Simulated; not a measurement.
**EuIrSi3: molecular dynamics (part 1 of 7)**

The run: molecular dynamics of EuIrSi3 (disordered cell, 15 atoms in the cell). Method and program: DFT PBE, scalar-relativistic, plane waves, PAW, spin-polarised.

The structure derives from a Materials Project entry. It belongs to a series of runs on one base structure; here: melt, thermostat set to 2760 K. Figures and captions count atoms from 1; the log counts them from 0 in places.

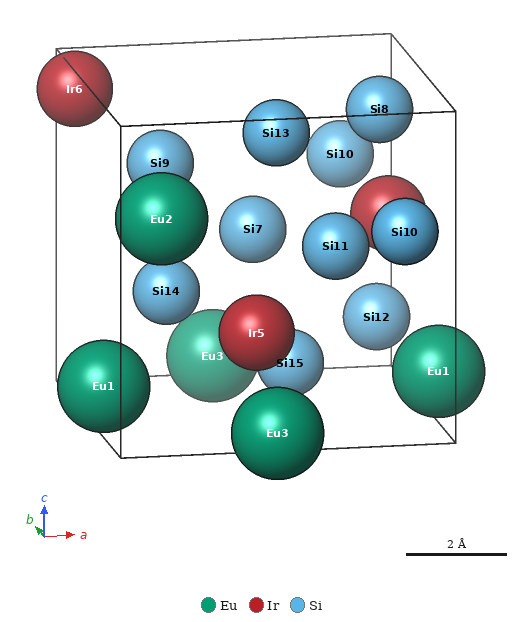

**Figure 1.** The input geometry (spheres-only view of the cell of the calculation, seen slightly off an axis; atoms are numbered from 1 in the order of the input). An atom can appear more than once, as a periodic image.

### Input
```yaml
crystal:
  lattice:
    - [6.8786594899, 0.0, 0.0]
    - [0.0, 6.8786594899, 0.0]
    - [0.0, 0.0, 6.8786594899]
  atoms:
    - { symbol: Eu, position: [1.0011798098, 0.2708600422, 0.1529280526], spin: 7.25 }
    - { symbol: Eu, position: [0.1796245332, 0.3006292146, 0.6430319754], spin: 7.25 }
    - { symbol: Eu, position: [0.4702596494, 1.0113940093, 0.0507196207], spin: 7.25 }
    - { symbol: Ir, position: [-0.0660891851, 0.699227663, 0.5316759763] }
    - { symbol: Ir, position: [0.4763055948, 0.3663678953, 0.2711019498] }
    - { symbol: Ir, position: [0.0377236292, 0.9065257568, 0.8992266602] }
    - { symbol: Si, position: [0.548616341, 0.8001688422, 0.4776038129] }
    - { symbol: Si, position: [0.8852015438, 0.584747218, 0.8742046337] }
    - { symbol: Si, position: [0.2672413139, 0.7743042097, 0.6952454918] }
    - { symbol: Si, position: [0.8543065707, 0.0317740688, 0.6371238475] }
    - { symbol: Si, position: [0.7095024848, 0.3518157867, 0.5247603847] }
    - { symbol: Si, position: [0.9196272921, 0.8081283872, 0.1958989251] }
    - { symbol: Si, position: [0.5393498552, 0.3903347744, 0.8648711291] }
    - { symbol: Si, position: [0.2553756299, 0.6193244492, 0.3466432673] }
    - { symbol: Si, position: [0.6257293309, 0.6192450733, 0.1145832267] }
basis:
  ecutwfc: 420
kpoints:
  mp_grid: { grid: [1, 1, 1] }
hamiltonian:
  xc: pbe
scf:
  occupations: { method: gaussian, width: 0.1 }
  lower_state_search: "off"
  convergence: { dr2_threshold: 1.0e-06 }
output:
  forces: true
  stress: true
  eigenvalues: true
  populations: true
magnetization:
  spin_polarized: true
md:
  timestep: 3.0
  n_steps: 240
  ensemble: nvt_langevin
  friction: 0.04
  temperature: 2760
  initial_velocities: maxwell_boltzmann
  seed: 380103
```

Machine: 8 threads of Arm Neoverse V2, 24 GiB of memory available, shared host.

Launched with:
```bash
dft run input.yaml --threads 8 --pin off --max-ram 14336MiB --backend cpu --events-out ev --progress --plain --runs-dir out
```

### Log
```
Warning: md: disabling space-group detection — thermal motion breaks the input geometry's symmetry, so no spatial operation reduces the k-mesh or symmetrises the density; time reversal is kept, so that k and −k are solved as one point where they differ and the mesh holds both, and exact exchange and, on two spinor components, a DFT+U term hold to it where the run has them: on two components no moment then forms, and a state that bears one, which a typed moment (crystal.atoms[].spin; refused beside efield: under a hybrid functional) reaches, can lie lower, under hf by electronvolts; crystal.symmetry.detect: false (a key that needs symmetry detection or time reversal refuses this as the deck is read) with time_reversal: false beside it drops time reversal too
Warning: scf.convergence.dr2_threshold = 1e-6 eV is looser than this run's default, which is 1e-7 eV or tighter. The error in the forces grows as the threshold's square root, so leave the key out unless less accurate forces are enough
Warning: output.stress: scf.convergence.dr2_threshold = 1e-6 eV is looser than the 1.5e-9 eV advised for a printed stress (1e-10 eV for each atom of the cell: 15). What an SCF threshold leaves in a stress goes as its square root, and in the free energy as the threshold itself, and one threshold admits the most on a small cell: of the crystals measured, under no hybrid functional and no lock of the moments, on runs that ended without the residual-converged pass, on stresses that held no estimate of that error, the worst erred by over 100 MPa in a component at 1e-7 eV an atom and by under 5 at 1e-10. Set scf.convergence.dr2_threshold to 1.5e-9 eV or tighter. The threshold is an SCF's pass mark: one that does not reach it within its budget of iterations ends unconverged, or closes short of it on a stop that the run arms, and scf.convergence.dr2_threshold's page says what that costs each kind of run
Eu: projections on atomic orbitals take those of the free atom [Kr 4d10] 4f7 5s2 5p6 5d0 6s2, of charge +0.00 (hamiltonian.pseudopotentials.projection_atoms); the dataset's partial waves leave at most 1.0e-3 of an orbital's norm unspanned inside its sphere
Engine: dft, aarch64-unknown-linux-gnu
Pseudopotentials: kind: paw
Pseudopotential: Eu, paw, valence charge 17, recommended cutoff 420 eV (normal), Eu.paw
Pseudopotential: Ir, paw, valence charge 17, recommended cutoff 420 eV (normal), Ir.paw
Pseudopotential: Si, paw, valence charge 4, recommended cutoff 420 eV (normal), Si.paw
Functional definition: PBE
  parameter kappa = 0.804
  parameter beta = 0.06672455060314922
  exchange = pbe_x(kappa = kappa, mu = beta*pi^2/3)
  correlation = pbe_c(beta = beta)
Crystal: 15 atoms, lattice volume = 325.470 Å³
Basis set: ecut = 420 eV, 6403 PW (Γ), exchange–correlation on 96×96×96 points (8 copies of the dense FFT grid, shifted against one another)
Bands: 96, of which v1, the nominal top of the filled ones, is band 69 counted from 1 (68 counted from 0)
Symmetry: 1 space group operations
k-points: 1
Non-local potential: Eu, projectors of the file, l = 0: 3, l = 1: 2, l = 2: 2, l = 3: 3
Non-local potential: Ir, projectors of the file, l = 0: 3, l = 1: 2, l = 2: 2, l = 3: 1
Non-local potential: Si, projectors of the file, l = 0: 2, l = 1: 2, l = 2: 2
PAW form: soft (Blöchl's): semilocal exchange-correlation on the pseudo side does not see the compensation charge
PAW one-centre angular grid: Eu, 590 points (default); XC on 64 Gauss nodes
PAW one-centre angular grid: Ir, 590 points (default); XC on 64 Gauss nodes
PAW one-centre angular grid: Si, 110 points (default); XC on 64 Gauss nodes
Initial density: superposition of atomic densities (chi_scale 0.1, normalization cell)
Starting moments: Σ|m| = 21.75 μB on 3 of 15 sites
Initial wavefunctions: pseudopotential atomic-orbital guess
Functional: x = pbe(κ = 0.804, μ = 0.2195149727645171), c = pbe(β = 0.06672455060314922)
SCF iter   1: F=—  HF=-67829.239829 eV  |F-HF|=—  |Δ(HF+E_count)|=         —  Δρ=1.90e-1 (↑1.90e-1 ↓1.45e-1)  dr2=1.90e1  dr2_m=8.23e1  M=21.979 μB ∫|m|=22.735 μB  β_m=1.00  ethr=3.10e-3  ⟨swp⟩=6.5  Hψ=814  notcnv=0
preconditioner: auto → Resta (q_TF=auto, 2.365 Å⁻¹)  ε∞=7.5  [insulator: Δε(μ)=0.327 eV  Ē_g=8.360 eV  σ=0.100 eV  W_gap=0.98  n_scr=80 (ndim 8)  ℏωp=21.4 eV  f_vac=0.000  D(μ)=0.78/eV (n_scr^D=0)  ε∞_Penn≈7.5]
spin=Collinear: Resta preconditioning applied to the charge; magnetization (m = ρ↑ − ρ↓) channel mixes plain (no charge-response kernel on spin).
SCF iter   2: F=—  HF=-67809.402913 eV  |F-HF|=—  |Δ(HF+E_count)|=    1.98e1  Δρ=2.25e-2 (↑2.25e-2 ↓1.97e-2)  dr2=7.11e0  dr2_m=3.16e-1  M=20.021 μB ∫|m|=20.740 μB  β_m=0.30  ethr=3.10e-3  ⟨swp⟩=3.5  Hψ=446  notcnv=0  defer=26
SCF iter   3: F=—  HF=-67820.747238 eV  |F-HF|=—  |Δ(HF+E_count)|=    1.13e1  Δρ=4.01e-2 (↑4.01e-2 ↓1.20e-2)  dr2=5.87e0  dr2_m=1.43e0  M=21.642 μB ∫|m|=22.124 μB  β_m=1.00  ethr=3.10e-3  ⟨swp⟩=3.5  Hψ=468  notcnv=0  defer=22
SCF iter   4: F=—  HF=-67826.107501 eV  |F-HF|=—  |Δ(HF+E_count)|=    5.36e0  Δρ=1.78e-2 (↑1.78e-2 ↓7.02e-3)  dr2=1.81e0  dr2_m=1.95e-1  M=21.007 μB ∫|m|=21.425 μB  β_m=0.30  ethr=3.10e-3  ⟨swp⟩=3.5  Hψ=482  notcnv=0  defer=25
SCF iter   5: F=—  HF=-67830.923981 eV  |F-HF|=—  |Δ(HF+E_count)|=    4.82e0  Δρ=1.25e-1 (↑1.25e-1 ↓8.06e-3)  dr2=6.35e1  dr2_m=1.18e1  M=18.942 μB ∫|m|=19.328 μB  β_m=0.30  ethr=1.31e-3  ⟨swp⟩=4.5  Hψ=508  notcnv=0  defer=22
SCF iter   6: F=—  HF=-67832.306452 eV  |F-HF|=—  |Δ(HF+E_count)|=    1.38e0  Δρ=1.12e-1 (↑1.12e-1 ↓1.58e-2)  dr2=4.81e1  dr2_m=1.01e1  M=19.260 μB ∫|m|=19.641 μB  β_m=0.30  ethr=1.31e-3  ⟨swp⟩=4.0  Hψ=491  notcnv=0  defer=22
SCF iter   7: F=—  HF=-67832.400423 eV  |F-HF|=—  |Δ(HF+E_count)|=   9.40e-2  Δρ=2.46e-2 (↑2.46e-2 ↓1.63e-2)  dr2=2.93e0  dr2_m=7.28e-1  M=20.449 μB ∫|m|=20.944 μB  β_m=1.00  ethr=1.31e-3  ⟨swp⟩=3.0  Hψ=392  notcnv=0  defer=20
SCF iter   8: F=—  HF=-67832.503387 eV  |F-HF|=—  |Δ(HF+E_count)|=   1.03e-1  Δρ=2.84e-2 (↑2.84e-2 ↓1.11e-2)  dr2=4.47e0  dr2_m=5.50e-1  M=20.000 μB ∫|m|=20.491 μB  β_m=0.30  ethr=1.31e-3  ⟨swp⟩=3.5  Hψ=383  notcnv=0  defer=23
SCF iter   9: F=—  HF=-67833.295915 eV  |F-HF|=—  |Δ(HF+E_count)|=   7.93e-1  Δρ=1.06e-1 (↑1.06e-1 ↓1.05e-2)  dr2=4.34e1  dr2_m=8.83e0  M=19.448 μB ∫|m|=19.758 μB  β_m=0.30  ethr=1.31e-3  ⟨swp⟩=3.5  Hψ=358  notcnv=0  defer=23
SCF iter  10: F=—  HF=-67832.985297 eV  |F-HF|=—  |Δ(HF+E_count)|=   3.11e-1  Δρ=2.29e-2 (↑2.29e-2 ↓1.46e-2)  dr2=1.51e0  dr2_m=8.01e-1  M=20.583 μB ∫|m|=21.147 μB  β_m=1.00  ethr=1.31e-3  ⟨swp⟩=4.5  Hψ=308  notcnv=0  defer=23
SCF iter  11: F=—  HF=-67832.884160 eV  |F-HF|=—  |Δ(HF+E_count)|=   1.01e-1  Δρ=1.26e-2 (↑1.26e-2 ↓5.38e-3)  dr2=6.11e-1  dr2_m=1.58e-1  M=20.590 μB ∫|m|=21.259 μB  β_m=1.00  ethr=1.09e-3  ⟨swp⟩=2.5  Hψ=217  notcnv=0  defer=22
SCF iter  12: F=—  HF=-67832.916442 eV  |F-HF|=—  |Δ(HF+E_count)|=   3.23e-2  Δρ=1.42e-2 (↑1.42e-2 ↓2.14e-3)  dr2=8.37e-1  dr2_m=1.40e-1  M=20.014 μB ∫|m|=20.768 μB  β_m=0.30  ethr=4.43e-4  ⟨swp⟩=4.0  Hψ=245  notcnv=0  defer=22
Mixer restart at iter 12: flushing history
spin-set hold released at iteration 12 (site moments contracting): the magnetisation degrees of freedom join the quasi-Newton model from the next iteration; the mixer history was flushed
SCF iter  13: F=—  HF=-67833.160097 eV  |F-HF|=—  |Δ(HF+E_count)|=   2.44e-1  Δρ=1.99e-2 (↑1.99e-2 ↓1.80e-3)  dr2=1.41e0  dr2_m=3.00e-1  M=20.608 μB ∫|m|=21.400 μB  β_m=0.15  ethr=4.43e-4  ⟨swp⟩=4.0  Hψ=382  notcnv=0  defer=22  recentre
SCF iter  14: F=—  HF=-67832.953609 eV  |F-HF|=—  |Δ(HF+E_count)|=   2.06e-1  Δρ=9.30e-3 (↑9.30e-3 ↓1.34e-3)  dr2=2.77e-1  dr2_m=7.85e-2  M=20.176 μB ∫|m|=21.077 μB  β_m=0.20  ethr=4.43e-4  ⟨swp⟩=3.5  Hψ=428  notcnv=0  defer=19
SCF iter  15: F=—  HF=-67833.017352 eV  |F-HF|=—  |Δ(HF+E_count)|=   6.37e-2  Δρ=1.59e-2 (↑1.59e-2 ↓1.06e-3)  dr2=1.09e0  dr2_m=1.73e-1  M=20.248 μB ∫|m|=21.119 μB  β_m=0.06  ethr=2.01e-4  ⟨swp⟩=3.5  Hψ=357  notcnv=0  defer=21
SCF iter  16: F=—  HF=-67833.040896 eV  |F-HF|=—  |Δ(HF+E_count)|=   2.35e-2  Δρ=2.57e-2 (↑2.57e-2 ↓1.32e-3)  dr2=2.73e0  dr2_m=4.73e-1  M=20.051 μB ∫|m|=20.888 μB  β_m=0.04  ethr=2.01e-4  ⟨swp⟩=2.5  Hψ=199  notcnv=0  defer=21  recentre
SCF iter  17: F=—  HF=-67832.995953 eV  |F-HF|=—  |Δ(HF+E_count)|=   4.49e-2  Δρ=4.03e-3 (↑4.03e-3 ↓8.36e-4)  dr2=6.99e-2  dr2_m=1.10e-2  M=20.282 μB ∫|m|=21.202 μB  β_m=0.05  ethr=2.01e-4  ⟨swp⟩=3.5  Hψ=340  notcnv=0  defer=22
SCF iter  18: F=—  HF=-67833.036273 eV  |F-HF|=—  |Δ(HF+E_count)|=   4.03e-2  Δρ=6.83e-3 (↑6.83e-3 ↓6.62e-4)  dr2=1.70e-1  dr2_m=3.80e-2  M=20.139 μB ∫|m|=21.131 μB  β_m=0.07  ethr=5.07e-5  ⟨swp⟩=3.5  Hψ=215  notcnv=0  defer=22
SCF iter  19: F=—  HF=-67833.046927 eV  |F-HF|=—  |Δ(HF+E_count)|=   1.07e-2  Δρ=4.09e-3 (↑4.09e-3 ↓4.42e-4)  dr2=6.71e-2  dr2_m=1.25e-2  M=20.122 μB ∫|m|=21.161 μB  β_m=0.27  ethr=5.07e-5  ⟨swp⟩=3.0  Hψ=213  notcnv=0  defer=19
SCF iter  20: F=—  HF=-67833.047102 eV  |F-HF|=—  |Δ(HF+E_count)|=   1.75e-4  Δρ=3.11e-3 (↑3.11e-3 ↓3.52e-4)  dr2=4.02e-2  dr2_m=7.11e-3  M=20.109 μB ∫|m|=21.175 μB  β_m=0.31  ethr=4.86e-5  ⟨swp⟩=2.5  Hψ=183  notcnv=0  defer=19
SCF iter  21: F=—  HF=-67833.047387 eV  |F-HF|=—  |Δ(HF+E_count)|=   2.84e-4  Δρ=2.46e-3 (↑2.46e-3 ↓1.59e-4)  dr2=2.41e-2  dr2_m=4.33e-3  M=20.117 μB ∫|m|=21.224 μB  β_m=0.23  ethr=2.91e-5  ⟨swp⟩=3.0  Hψ=191  notcnv=0  defer=19
SCF iter  22: F=—  HF=-67833.046696 eV  |F-HF|=—  |Δ(HF+E_count)|=   6.91e-4  Δρ=8.60e-4 (↑8.60e-4 ↓1.44e-4)  dr2=2.94e-3  dr2_m=5.81e-4  M=20.083 μB ∫|m|=21.205 μB  β_m=0.36  ethr=1.75e-5  ⟨swp⟩=1.5  Hψ=203  notcnv=0  defer=19
SCF iter  23: F=—  HF=-67833.047011 eV  |F-HF|=—  |Δ(HF+E_count)|=   3.15e-4  Δρ=1.01e-3 (↑1.01e-3 ↓8.68e-5)  dr2=4.05e-3  dr2_m=7.47e-4  M=20.060 μB ∫|m|=21.210 μB  β_m=0.45  ethr=2.13e-6  ⟨swp⟩=2.0  Hψ=178  notcnv=0  defer=19
SCF iter  24: F=—  HF=-67833.046947 eV  |F-HF|=—  |Δ(HF+E_count)|=   6.40e-5  Δρ=3.08e-4 (↑3.08e-4 ↓6.07e-5)  dr2=3.73e-4  dr2_m=7.53e-5  M=20.060 μB ∫|m|=21.215 μB  β_m=0.41  ethr=2.13e-6  ⟨swp⟩=1.0  Hψ=173  notcnv=0  defer=19
SCF iter  25: F=—  HF=-67833.046924 eV  |F-HF|=—  |Δ(HF+E_count)|=   2.25e-5  Δρ=2.65e-4 (↑2.65e-4 ↓2.49e-5)  dr2=2.41e-4  dr2_m=5.85e-5  M=20.058 μB ∫|m|=21.222 μB  β_m=0.35  ethr=2.71e-7  ⟨swp⟩=1.0  Hψ=185  notcnv=0  defer=19
SCF iter  26: F=—  HF=-67833.046923 eV  |F-HF|=—  |Δ(HF+E_count)|=   1.07e-6  Δρ=7.88e-5 (↑7.88e-5 ↓2.09e-5)  dr2=2.03e-5  dr2_m=5.93e-6  M=20.053 μB ∫|m|=21.220 μB  β_m=0.35  ethr=1.74e-7  ⟨swp⟩=1.0  Hψ=173  notcnv=0  defer=19
SCF iter  27: F=—  HF=-67833.046926 eV  |F-HF|=—  |Δ(HF+E_count)|=   2.17e-6  Δρ=5.17e-5 (↑5.17e-5 ↓1.29e-5)  dr2=6.99e-6  dr2_m=2.84e-6  M=20.053 μB ∫|m|=21.222 μB  β_m=0.40  ethr=1.47e-8  ⟨swp⟩=1.0  Hψ=173  notcnv=0  defer=19
SCF iter  28: F=—  HF=-67833.046927 eV  |F-HF|=—  |Δ(HF+E_count)|=   1.47e-6  Δρ=2.25e-5 (↑2.25e-5 ↓5.05e-6)  dr2=1.56e-6  dr2_m=4.83e-7  M=20.051 μB ∫|m|=21.222 μB  β_m=0.43  ethr=5.07e-9  ⟨swp⟩=2.5  Hψ=241  notcnv=0  defer=19
SCF iter  29: F=-67833.046927 eV  HF=-67833.046927 eV  |F-HF|=4.94e-7  |Δ(HF+E_count)|=   2.64e-7  Δρ=1.15e-5 (↑1.15e-5 ↓1.67e-6)  dr2=5.37e-7  dr2_m=9.65e-8  M=20.051 μB ∫|m|=21.222 μB  ethr=7.25e-10  ⟨swp⟩=15.0  Hψ=1002  notcnv=0
SCF 1 converged in 29 iterations: F = -67833.046927 eV  dr2 = 5.37e-7
  greatest PAW one-centre occupation: 1.000 electrons in one spin orbital (limit 2), on the Eu atom at site 1 (counted from 0), in its partial waves of l = 0
md step     0: t =     0.00 fs  T =  2576.0 K  F+E_penalty+E_count = -67833.04692676 eV  E_kin = 4.994606 eV  P_inst = -2.6491 GPa  (29 SCF iters)
Initial density: handed on by an earlier stage of this run
Starting moments: Σ|m| = 21.75 μB on 3 of 15 sites; this step starts from the density that it was given
Initial wavefunctions: those handed on with the density
iter 1 solved again at ethr=3.48e-5 eV; its pass at ethr=3.10e-3 eV (dr2=4.81e-2 eV) is discarded
```

Timing: the PBE dynamics run behind this (15 atoms in its input) took 6.1 min of wall time on 8 threads of Arm Neoverse V2. The machine was shared with other jobs. The program was a development build.
